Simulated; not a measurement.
# F interstitial in SrO: how the atoms around it move

An F interstitial in SrO, a crystal with space group Fm3̄m: charge state −1, in a supercell of 55 atoms. The atoms were relaxed with r²SCAN.

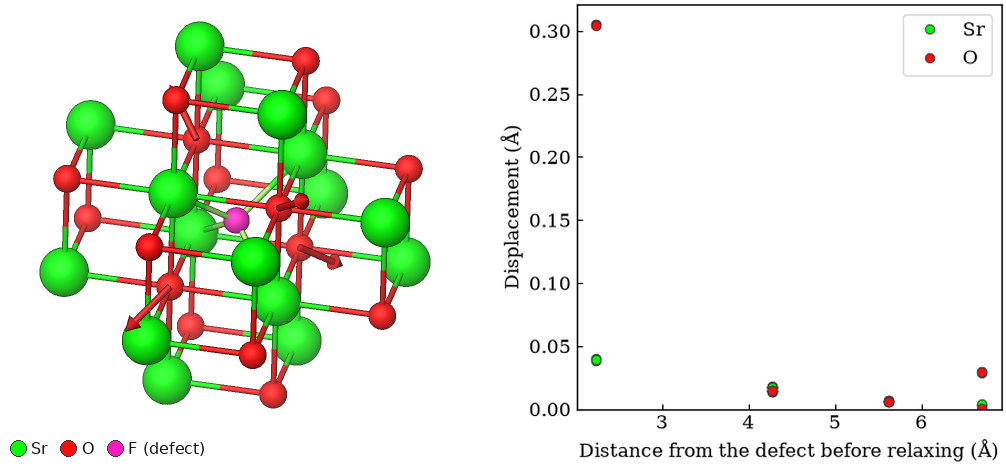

Left: the surroundings of the defect before relaxing, with arrows 5 times as long as the displacements. Right: how far each other atom moves.

The nearest neighbours of the F atom are four Sr and four O. Their distance from it grows from 2.23 to 2.41 Å on average. They don't all do so alike: afterwards they lie between 2.27 and 2.54 Å away. The largest displacement of another atom is 0.31 Å; beyond 5.5 Å, half the shortest distance between a defect and its periodic image, no atom moves by more than 0.03 Å.

Run time: 97 s on 4 threads of Arm Neoverse V2, shared host (relaxation of atoms, r2SCAN, Sr27O27F, 55 atoms, charge -1, k-mesh 1×1×1, cutoff 500 eV).
